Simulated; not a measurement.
**NiTe2 (P-3m1): one cell, many starting occupations**

Aim: start the open shells of NiTe2 (P-3m1) from different occupation matrices at one fixed cell, and see in which states the SCF ends. Cell and atoms stay fixed.

The COD entry's cell or inner coordinates are ideal or old and differ from later refinements, so a difference from it is no clean test against experiment.

Method: DFT PBE without U, plane waves, PAW.

## 1. Starting point

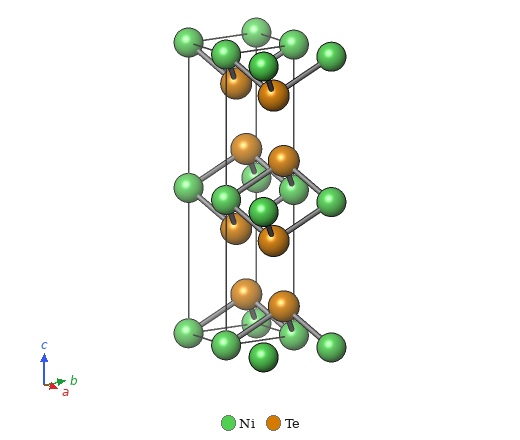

Start, viewed slightly off an axis; nickel green, tellurium orange. 2×1×1 cells are drawn. Atoms on the faces are drawn again on the opposite ones.

Coordinates:

```xyz
6
Lattice="3.8610 0.0000 0.0000 -1.9305 3.3437 0.0000 0.0000 0.0000 10.5940" Properties=species:S:1:pos:R:3 pbc="T T T"
Ni    0.0000    0.0000    0.0000
Te    0.0000    2.2291    1.3242
Te    1.9305    1.1146    3.9727
Ni    0.0000    0.0000    5.2970
Te    0.0000    2.2291    6.6212
Te    1.9305    1.1146    9.2697
```

Magnetic order typed: antiferromagnetic, doubled cell 0 0 1/2.

The runs: from atoms, symmetry kept, no search; natural orbitals of the symmetric run, filled by rank; random orbitals: single harmonics, first filling; random orbitals: fully mixed, first filling; random orbitals: drawn by pairs, first filling; from atoms, default search.

## 2. From atoms, symmetry kept, no search

input.yaml

```yaml
crystal:
  lattice:
    - [3.86099755, 0.0, 0.0]
    - [-1.93049878, 3.34372196, 0.0]
    - [0.0, 0.0, 10.59399814]
  atoms:
    - { symbol: Ni, position: [0.0, 0.0, 0.0], spin: 4.0 }
    - { symbol: Te, position: [0.3333333333, 0.6666666667, 0.125] }
    - { symbol: Te, position: [0.6666666667, 0.3333333333, 0.375] }
    - { symbol: Ni, position: [0.0, 0.0, 0.5], spin: -4.0 }
    - { symbol: Te, position: [0.3333333333, 0.6666666667, 0.625] }
    - { symbol: Te, position: [0.6666666667, 0.3333333333, 0.875] }
basis:
  ecutwfc: 420
  ecutrho_ratio: 4
kpoints:
  mp_grid: { grid: [6, 6, 2] }
hamiltonian:
  xc: pbe
scf:
  occupations: { method: gaussian, width: 0.05 }
  lower_state_search: "off"
  max_iter: 150
output:
  forces: true
  stress: true
  eigenvalues: true
  populations: true
  hubbard: { sites: [{ site: 0, l: d }, { site: 3, l: d }] }
magnetization:
  spin_polarized: true
```

Run with:

```
dft run input.yaml --threads 4 --pin off --max-ram 6144MiB --backend cpu --events-out ev --progress --plain --runs-dir out
```

What it wrote, shortened:

```text
Warning: RAYON_NUM_THREADS=4 ignored (pool sized by the plan → 4); use --threads N
[...]
Pseudopotentials: kind: paw
Pseudopotential: Ni, paw, valence charge 18, recommended cutoff 420 eV (normal), Ni.paw
Pseudopotential: Te, paw, valence charge 16, recommended cutoff 420 eV (normal), Te.paw
Functional definition: PBE
[...]
Crystal: 6 atoms, lattice volume = 136.770 Å³
Basis set: ecut = 420 eV, 2687 PW (Γ), exchange–correlation on 54×54×144 points (8 copies of the dense FFT grid, shifted against one another)
Bands: 65, of which v1, the nominal top of the filled ones, is band 50 counted from 1 (49 counted from 0)
Symmetry: 12 space group operations
Space group: P-3m1 (ITA 164), of the structure as read, at distance tolerance 5.2e-5 Å
Magnetic group: BNS 164.90 (UNI 1320), of the structure as read, at distance tolerance 5.2e-5 Å
k-points: 14 of 72
[...]
Starting moments: Σ|m| = 8 μB on 2 of 6 sites
Starting magnetic order: antiferromagnet; a translation exchanges its spin sublattices: spin-degenerate at every k-point
[...]
SCF iter   1: F=—  HF=-39598.305612 eV  |F-HF|=—  |Δ(HF+E_count)|=         —  Δρ=1.93e-1 (↑1.93e-1 ↓1.93e-1)  dr2=2.36e1  dr2_m=4.19e1  M=0.000 μB ∫|m|=1.352 μB  β_m=0.30  ethr=3.10e-3  ⟨swp⟩=6.5  Hψ=3543  notcnv=0  defer=34
[...]
spin=Collinear: Resta preconditioning applied to the charge; magnetization (m = ρ↑ − ρ↓) channel mixes plain (no charge-response kernel on spin).
[...]
spin=Collinear: Kerker preconditioning applied to the charge; magnetization (m = ρ↑ − ρ↓) channel mixes plain (no charge-response kernel on spin).
[...]
WARN: the starting moments were not kept: the SCF closed with an absolute magnetisation of 1.3e-5 μB, where they sum to 8 μB in size (2 sites). That is at most 0.1 of that sum. Measured as dr2_m measures the in/out step, that magnetisation stands 1.8e-11 eV from none, at or under the [...]
Free energy (F): -39600.581095 eV
[...]
E sigma→0 (E₀):  -39600.576927 eV
Entropy (-TS):   -0.008336 eV (-1.389 meV/atom)
Fermi energy:    12.296201 eV
[...]
--- Forces (eV/Å), atoms counted from 1 ---
  atom   1  Ni    -0.00000000     0.00000000     0.00000000
  atom   2  Te     0.00000000     0.00000000    -0.09662164
  atom   3  Te    -0.00000000    -0.00000000     0.09662164
  atom   4  Ni     0.00000000    -0.00000000     0.00000000
  atom   5  Te     0.00000000     0.00000000    -0.09662164
  atom   6  Te    -0.00000000    -0.00000000     0.09662164
[...]
--- Stress (GPa, compression-positive) ---
        1.123211       0.000000      -0.000000
       -0.000000       1.123211       0.000000
       -0.000000       0.000000       0.018690
  P = ⅓ Tr σ = 0.7550 GPa (7.550 kbar)
--- Band table (eV; the first three rows and the last of 28) ---
[...]
--- Löwdin populations: 6 sites ---
  site symbol       q [e]    m [muB]
     0     Ni     17.5806     0.0000
     1     Te     16.0536     0.0000
     2     Te     16.0536    -0.0000
     3     Ni     17.5806    -0.0000
     4     Te     16.0536    -0.0000
     5     Te     16.0536     0.0000
  spilling = 0.006244 (of n_electrons = 100.000000)
--- Occupation matrices: 2 shells (Löwdin-built; ε = 2.00e-2, provisional) ---
  Ni0 d_3D: site group D3d (-3m)
  Ni0 d_3D up     Tr n = 4.4553  λ = 0.782 0.782 0.962 0.965 0.965  [2× xz 0.33 Eg(1.00) | 3× z2 0.33 Eg(0.67)]
  Ni0 d_3D dn     Tr n = 4.4553  λ = 0.782 0.782 0.962 0.965 0.965  [2× xz 0.33 Eg(1.00) | 3× z2 0.33 Eg(0.67)]
  Ni3 d_3D: site group D3d (-3m)
  Ni3 d_3D up     Tr n = 4.4553  λ = 0.782 0.782 0.962 0.965 0.965  [2× xz 0.33 Eg(1.00) | 3× z2 0.33 Eg(0.67)]
  Ni3 d_3D dn     Tr n = 4.4553  λ = 0.782 0.782 0.962 0.965 0.965  [2× xz 0.33 Eg(1.00) | 3× z2 0.33 Eg(0.67)]
  Tr n, λ and their labels are of the run-group-symmetrised matrices; stabiliser: 48 of 48 elements of G0×{1,Θ} (closed), max defect 6.0e-7 at τ = 4.2e-3
```

It took 4.9 s on 4 threads of Arm Neoverse V1, shared host; peak memory 0.62 GiB.

End state: no gap, pressure 0.8 GPa, no moment over 0.05 μB in any sphere, largest force component 0.10 eV/Å, 12 symmetry operations imposed.

How the shells are filled (orbitals counted by the eigenvalues of the occupation matrices):

```tsv
shell	channel	electrons	over 0.8	0.2 to 0.8	under 0.2
Ni 3d (atom 1)	up	4.46	3	2	0
Ni 3d (atom 1)	down	4.46	3	2	0
```

## 3. Natural orbitals of the symmetric run, filled by rank

input.yaml: that of step 2 with these lines changed.

```diff
@@ -19,2 +19,36 @@
   xc: pbe
+  hubbard:
+    sites:
+      - { site: 0, l: d, u_eff: 0.0, starting_ns: [{ spin: up, occupation_matrix: s0up }, { spin: down, occupation_matrix: s0down }] }
+      - { site: 3, l: d, u_eff: 0.0, starting_ns: [{ spin: up, occupation_matrix: s3up }, { spin: down, occupation_matrix: s3down }] }
+    occupation_matrices:
+      s0up:
+        matrix:
+          - [0.97, 0.0, 0.0, 0.0, 0.0]
+          - [0.0, 0.97, 0.0, 0.0, 0.0]
+          - [0.0, 0.0, 0.97, 0.0, 0.0]
+          - [0.0, 0.0, 0.0, 0.97, 0.0]
+          - [0.0, 0.0, 0.0, 0.0, 0.97]
+      s0down:
+        matrix:
+          - [0.02, 0.0, 0.0, 0.0, 0.0]
+          - [0.0, 0.34314, 0.0, 0.0, -0.45007]
+          - [0.0, 0.0, 0.02, 0.0, 0.0]
+          - [0.0, 0.0, 0.0, 0.02, 0.0]
+          - [0.0, -0.45007, 0.0, 0.0, 0.64686]
+      s3up:
+        matrix:
+          - [0.02, 0.0, 0.0, 0.0, 0.0]
+          - [0.0, 0.34314, 0.0, 0.0, -0.45007]
+          - [0.0, 0.0, 0.02, 0.0, 0.0]
+          - [0.0, 0.0, 0.0, 0.02, 0.0]
+          - [0.0, -0.45007, 0.0, 0.0, 0.64686]
+      s3down:
+        matrix:
+          - [0.97, 0.0, 0.0, 0.0, 0.0]
+          - [0.0, 0.97, 0.0, 0.0, 0.0]
+          - [0.0, 0.0, 0.97, 0.0, 0.0]
+          - [0.0, 0.0, 0.0, 0.97, 0.0]
+          - [0.0, 0.0, 0.0, 0.0, 0.97]
+    ns_hold: { iters: 10 }
 scf:
@@ -29,2 +63,6 @@
   hubbard: { sites: [{ site: 0, l: d }, { site: 3, l: d }] }
+  write_density: true
+  write_potential: true
+  elf: true
+  volumetric_format: npy
 magnetization:
```

The typed matrices put 0.97 on the chosen orbitals and 0.02 on the others, and are held for 10 cycles.

Run with:

```
dft run input.yaml --threads 4 --pin off --max-ram 6144MiB --backend cpu --events-out ev --progress --plain --runs-dir out
```

What it wrote, shortened:

```text
Warning: crystal.symmetry: narrowed to the stabiliser of the occupation matrices — unitary ops 12 → 4, anti-unitary 12 → 4; lowered by the specified shells (site 0, l: d), (site 3, l: d); largest admitted image defect 1.9e-9, smallest excluded 4.7e-1 — at a splitting's scale: the group [...]
Warning: RAYON_NUM_THREADS=4 ignored (pool sized by the plan → 4); use --threads N
Ni: projections on atomic orbitals take those of the free atom [Ne] 3s2 3p6 3d8 4s2, of charge +0.00 (hamiltonian.pseudopotentials.projection_atoms); the dataset's partial waves leave at most 1.6e-6 of an orbital's norm unspanned inside its sphere
Te: projections on atomic orbitals take those of the free atom [Kr] 4d10 5s2 5p4, of charge +0.00 (hamiltonian.pseudopotentials.projection_atoms); the dataset's partial waves leave at most 7.8e-6 of an orbital's norm unspanned inside its sphere
[...]
[... 4 set-up lines as earlier in the session ...]
[...]
Crystal: 6 atoms, lattice volume = 136.770 Å³
Basis set: ecut = 420 eV, 2687 PW (Γ), exchange–correlation on 54×54×144 points (8 copies of the dense FFT grid, shifted against one another)
[...]
WARN: the starting moments were not kept: the SCF closed with an absolute magnetisation of 1.6e-5 μB, where they sum to 8 μB in size (2 sites). That is at most 0.1 of that sum. Measured as dr2_m measures the in/out step, that magnetisation stands 2.2e-11 eV from none, at or under the [...]
WARN: hamiltonian.hubbard: on 2 of 4 specified blocks the occupation matrix of this SCF's result fails the test of the specified filling. At site 0 ↓ (sites count from 0 in the list of atoms of the cell that this SCF solves) the least filled combination of the orbitals specified full has [...]
     0     Ni     17.5807    -0.0000
     1     Te     16.0543     0.0000
     2     Te     16.0543    -0.0000
     3     Ni     17.5807     0.0000
     4     Te     16.0543    -0.0000
     5     Te     16.0543     0.0000
  spilling = 0.006212 (of n_electrons = 100.000000)
--- Occupation matrices: 2 shells (run DFT+U table (all-electron-ortho-atomic); ε = 2.00e-2, provisional) ---
  Ni0 d_3D: site group D3d (-3m)
  Ni0 d_3D up     Tr n = 4.4309  λ = 0.771 0.771 0.961 0.964 0.964  [2× yz 0.33 Eg(1.00) | 3× z2 0.33 Eg(0.67)]
  Ni0 d_3D dn     Tr n = 4.4309  λ = 0.771 0.771 0.961 0.964 0.964  [2× yz 0.33 Eg(1.00) | 3× z2 0.33 Eg(0.67)]
  specified occupation → Ni0 d_3D up: matrix, ‖Δ‖_F = 0.2821, Tr Δ = +0.4191, displaced = 0.2096, d_λ = 0.2821; orbital distance = 0.0000
  specified occupation → Ni0 d_3D dn: matrix, ‖Δ‖_F = 1.7041, Tr Δ = -3.3809, displaced = 1.6961, d_λ = 1.7041; orbital distance = 0.8165
  Ni3 d_3D: site group D3d (-3m)
  Ni3 d_3D up     Tr n = 4.4309  λ = 0.771 0.771 0.961 0.964 0.964  [2× yz 0.33 Eg(1.00) | 3× z2 0.33 Eg(0.67)]
  Ni3 d_3D dn     Tr n = 4.4309  λ = 0.771 0.771 0.961 0.964 0.964  [2× yz 0.33 Eg(1.00) | 3× z2 0.33 Eg(0.67)]
  specified occupation → Ni3 d_3D up: matrix, ‖Δ‖_F = 1.7041, Tr Δ = -3.3809, displaced = 1.6961, d_λ = 1.7041; orbital distance = 0.8165
  specified occupation → Ni3 d_3D dn: matrix, ‖Δ‖_F = 0.2821, Tr Δ = +0.4191, displaced = 0.2096, d_λ = 0.2821; orbital distance = 0.0000
  Tr n, λ and their labels are of the run-group-symmetrised matrices; stabiliser: 48 of 48 elements of G0×{1,Θ} (closed), max defect 3.1e-6 at τ = 4.2e-3
```

Run time: 12 s. Hardware: 4 threads of Arm Neoverse V1, shared host; peak memory 0.79 GiB.

End state: no gap, pressure 0.8 GPa, no moment over 0.05 μB in any sphere, largest force component 0.10 eV/Å, 4 symmetry operations imposed. The program reports that the typed filling wasn't kept.

The shells' filling, with natural orbitals sorted by occupation:

```tsv
shell	channel	electrons	over 0.8	0.2 to 0.8	under 0.2
Ni 3d (atom 1)	up	4.43	3	2	0
Ni 3d (atom 1)	down	4.43	3	2	0
```

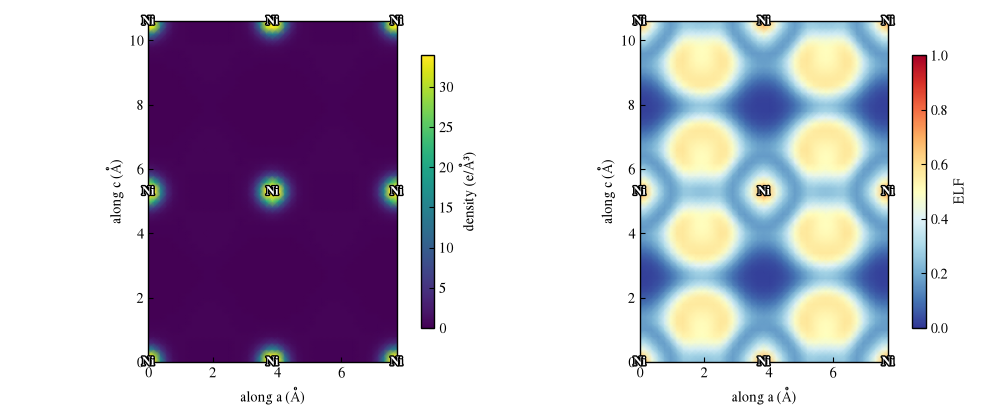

Density (left) and ELF (right) in a lattice plane of the grid's cell (edges 3.86 and 10.59 Å, at 0.000 of the third edge), which holds Ni. Only atoms in the plane are labelled; the density scale stops at 33.90 e/Å³. Both are smooth fields of the valence electrons: close to the nuclei they are not physical.

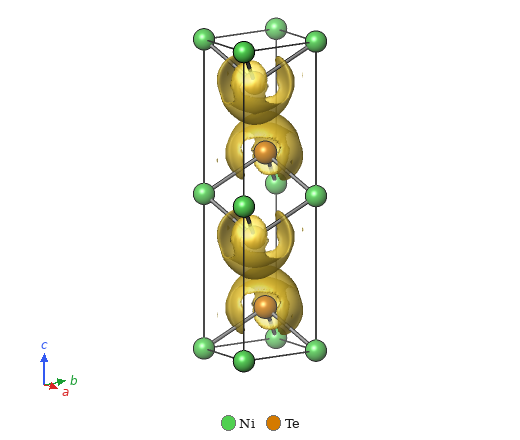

Surface of ELF = 0.58, drawn in one cell.

Maxima of ELF outside the ion cores: 0.67 beside Te, off the lines to its neighbours, 1.3 Å from Te; 0.64 on the Te–Ni line, 1.2 Å from Te.

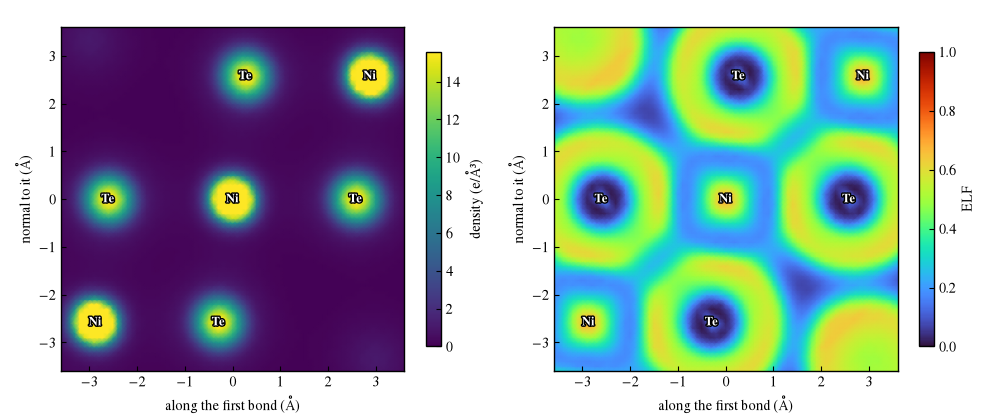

Density and ELF in the plane through atom 1 (Ni) and two of its nearest Te neighbours; the density scale stops at 15.58 e/Å³.

## 4. Random orbitals: single harmonics, first filling

input.yaml: that of step 3 with these lines changed.

```diff
@@ -34,6 +34,6 @@
           - [0.02, 0.0, 0.0, 0.0, 0.0]
-          - [0.0, 0.34314, 0.0, 0.0, -0.45007]
+          - [0.0, 0.97, 0.0, 0.0, 0.0]
           - [0.0, 0.0, 0.02, 0.0, 0.0]
           - [0.0, 0.0, 0.0, 0.02, 0.0]
-          - [0.0, -0.45007, 0.0, 0.0, 0.64686]
+          - [0.0, 0.0, 0.0, 0.0, 0.02]
       s3up:
@@ -41,6 +41,6 @@
           - [0.02, 0.0, 0.0, 0.0, 0.0]
-          - [0.0, 0.34314, 0.0, 0.0, -0.45007]
+          - [0.0, 0.97, 0.0, 0.0, 0.0]
           - [0.0, 0.0, 0.02, 0.0, 0.0]
           - [0.0, 0.0, 0.0, 0.02, 0.0]
-          - [0.0, -0.45007, 0.0, 0.0, 0.64686]
+          - [0.0, 0.0, 0.0, 0.0, 0.02]
       s3down:
@@ -52,3 +52,3 @@
           - [0.0, 0.0, 0.0, 0.0, 0.97]
-    ns_hold: { iters: 10 }
+    ns_hold: until_converged
 scf:
```

The typed matrices put 0.97 on the chosen orbitals and 0.02 on the others, and are held until the SCF converges, then released.

Run with:

```
dft run input.yaml --threads 4 --pin off --max-ram 6144MiB --backend cpu --events-out ev --progress --plain --runs-dir out
```

What it wrote, shortened:

```text
Warning: crystal.symmetry: narrowed to the stabiliser of the occupation matrices — unitary ops 12 → 4, anti-unitary 12 → 4; lowered by the specified shells (site 0, l: d), (site 3, l: d); largest admitted image defect 1.4e-9, smallest excluded 7.1e-1 — at a splitting's scale: the group [...]
Warning: RAYON_NUM_THREADS=4 ignored (pool sized by the plan → 4); use --threads N
Ni: projections on atomic orbitals take those of the free atom [Ne] 3s2 3p6 3d8 4s2, of charge +0.00 (hamiltonian.pseudopotentials.projection_atoms); the dataset's partial waves leave at most 1.6e-6 of an orbital's norm unspanned inside its sphere
Te: projections on atomic orbitals take those of the free atom [Kr] 4d10 5s2 5p4, of charge +0.00 (hamiltonian.pseudopotentials.projection_atoms); the dataset's partial waves leave at most 7.8e-6 of an orbital's norm unspanned inside its sphere
[...]
[... 4 set-up lines as earlier in the session ...]
[...]
Crystal: 6 atoms, lattice volume = 136.770 Å³
Basis set: ecut = 420 eV, 2687 PW (Γ), exchange–correlation on 54×54×144 points (8 copies of the dense FFT grid, shifted against one another)
[...]
WARN: the starting moments were not kept: the SCF closed with an absolute magnetisation of 3.1e-6 μB, where they sum to 8 μB in size (2 sites). That is at most 0.1 of that sum. Measured as dr2_m measures the in/out step, that magnetisation stands 1.5e-12 eV from none, at or under the [...]
WARN: hamiltonian.hubbard: on 2 of 4 specified blocks the occupation matrix of this SCF's result fails the test of the specified filling. At site 0 ↓ (sites count from 0 in the list of atoms of the cell that this SCF solves) the least filled combination of the orbitals specified full has [...]
     0     Ni     17.5807     0.0000
     1     Te     16.0543     0.0000
     2     Te     16.0543    -0.0000
     3     Ni     17.5807    -0.0000
     4     Te     16.0543    -0.0000
     5     Te     16.0543     0.0000
  spilling = 0.006212 (of n_electrons = 100.000000)
--- Occupation matrices: 2 shells (run DFT+U table (all-electron-ortho-atomic); ε = 2.00e-2, provisional) ---
  Ni0 d_3D: site group D3d (-3m)
  Ni0 d_3D up     Tr n = 4.4309  λ = 0.771 0.771 0.961 0.964 0.964  [2× xz 0.33 Eg(1.00) | 3× z2 0.33 Eg(0.67)]
  Ni0 d_3D dn     Tr n = 4.4309  λ = 0.771 0.771 0.961 0.964 0.964  [2× yz 0.33 Eg(1.00) | 3× z2 0.33 Eg(0.67)]
  specified occupation → Ni0 d_3D up: matrix, ‖Δ‖_F = 0.2821, Tr Δ = +0.4191, displaced = 0.2096, d_λ = 0.2821; orbital distance = 0.0000
  specified occupation → Ni0 d_3D dn: matrix, ‖Δ‖_F = 1.7737, Tr Δ = -3.3809, displaced = 1.8318, d_λ = 1.7041; orbital distance = 1.0512
  Ni3 d_3D: site group D3d (-3m)
  Ni3 d_3D up     Tr n = 4.4309  λ = 0.771 0.771 0.961 0.964 0.964  [2× yz 0.33 Eg(1.00) | 3× z2 0.33 Eg(0.67)]
  Ni3 d_3D dn     Tr n = 4.4309  λ = 0.771 0.771 0.961 0.964 0.964  [2× xz 0.33 Eg(1.00) | 3× z2 0.33 Eg(0.67)]
  specified occupation → Ni3 d_3D up: matrix, ‖Δ‖_F = 1.7737, Tr Δ = -3.3809, displaced = 1.8318, d_λ = 1.7041; orbital distance = 1.0512
  specified occupation → Ni3 d_3D dn: matrix, ‖Δ‖_F = 0.2821, Tr Δ = +0.4191, displaced = 0.2096, d_λ = 0.2821; orbital distance = 0.0000
  Tr n, λ and their labels are of the run-group-symmetrised matrices; stabiliser: 48 of 48 elements of G0×{1,Θ} (closed), max defect 9.9e-7 at τ = 4.2e-3
```

Wall time 26 s (4 threads of Arm Neoverse V1, shared host); peak memory 0.8 GiB.

Result: no gap, pressure 0.8 GPa, no moment over 0.05 μB in any sphere, largest force component 0.10 eV/Å, 4 symmetry operations imposed. The program reports that the typed filling wasn't kept.

How the shells are filled (orbitals counted by the eigenvalues of the occupation matrices):

```tsv
shell	channel	electrons	over 0.8	0.2 to 0.8	under 0.2
Ni 3d (atom 1)	up	4.43	3	2	0
Ni 3d (atom 1)	down	4.43	3	2	0
```

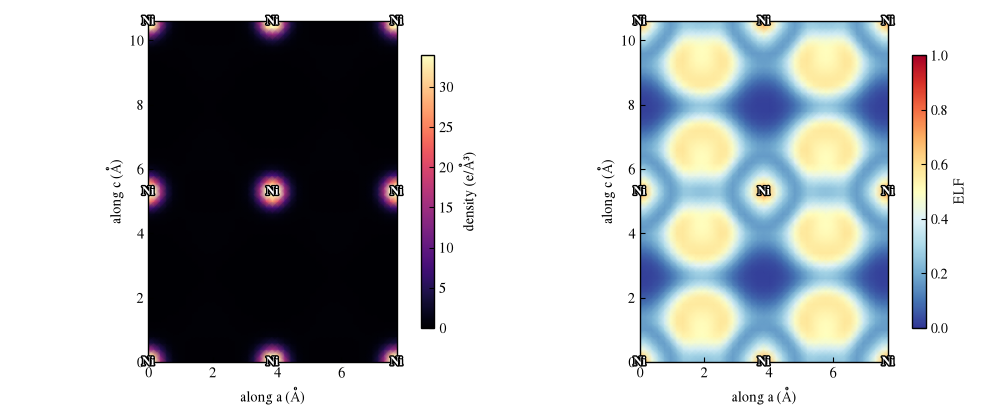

Density (left) and ELF (right) in a lattice plane of the grid's cell (edges 3.86 and 10.59 Å, at 0.000 of the third edge), which holds Ni. Only atoms in the plane are labelled; the density scale stops at 33.90 e/Å³. Both are smooth fields of the valence electrons: close to the nuclei they are not physical.

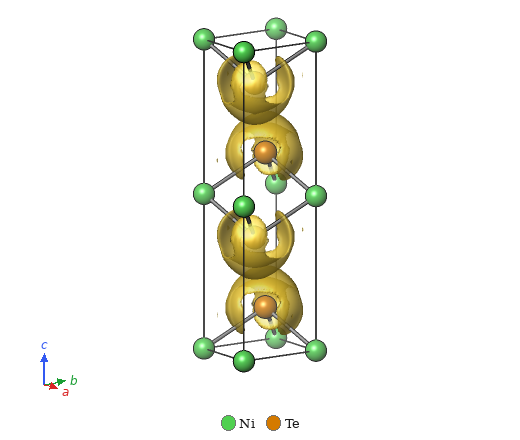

Surface of ELF = 0.58, drawn in one cell.

Outside the cores ELF peaks at 0.67 beside Te, off the lines to its neighbours, 1.3 Å from Te; 0.64 on the Te–Ni line, 1.2 Å from Te.

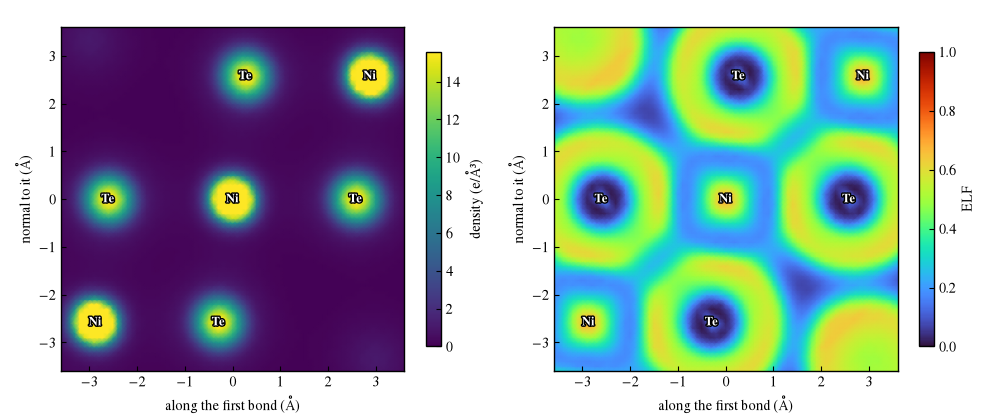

Density and ELF in the plane through atom 1 (Ni) and two of its nearest Te neighbours; the density scale stops at 15.58 e/Å³.

(Continued in part 2 of 2.)
